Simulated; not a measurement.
# Lu on the Al site in Al₂O₃: how the atoms around it move

Lu on the Al site in Al₂O₃, a crystal with space group R3̄c: neutral, in a supercell of 80 atoms. The atoms were relaxed with PBEsol.

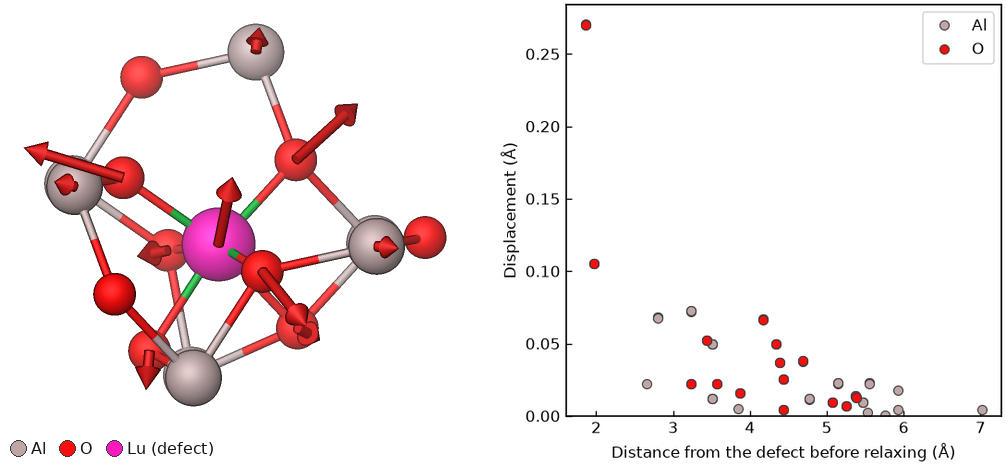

Left: the surroundings of the defect before relaxing, with arrows 6 times as long as the displacements. Right: how far each other atom moves.

The nearest neighbours of the Lu atom are six O. Their distance from it grows from 1.92 to 2.13 Å on average. Lu itself leaves the site's centre by 0.23 Å. The largest displacement of another atom is 0.27 Å; beyond 4.8 Å, half the shortest distance between a defect and its periodic image, no atom moves by more than 0.03 Å.

Run time: 57 s on 4 threads of Arm Neoverse V2, shared host (relaxation of atoms, PBEsol, LuAl31O48, 80 atoms, k-mesh 1×1×1, cutoff 420 eV).
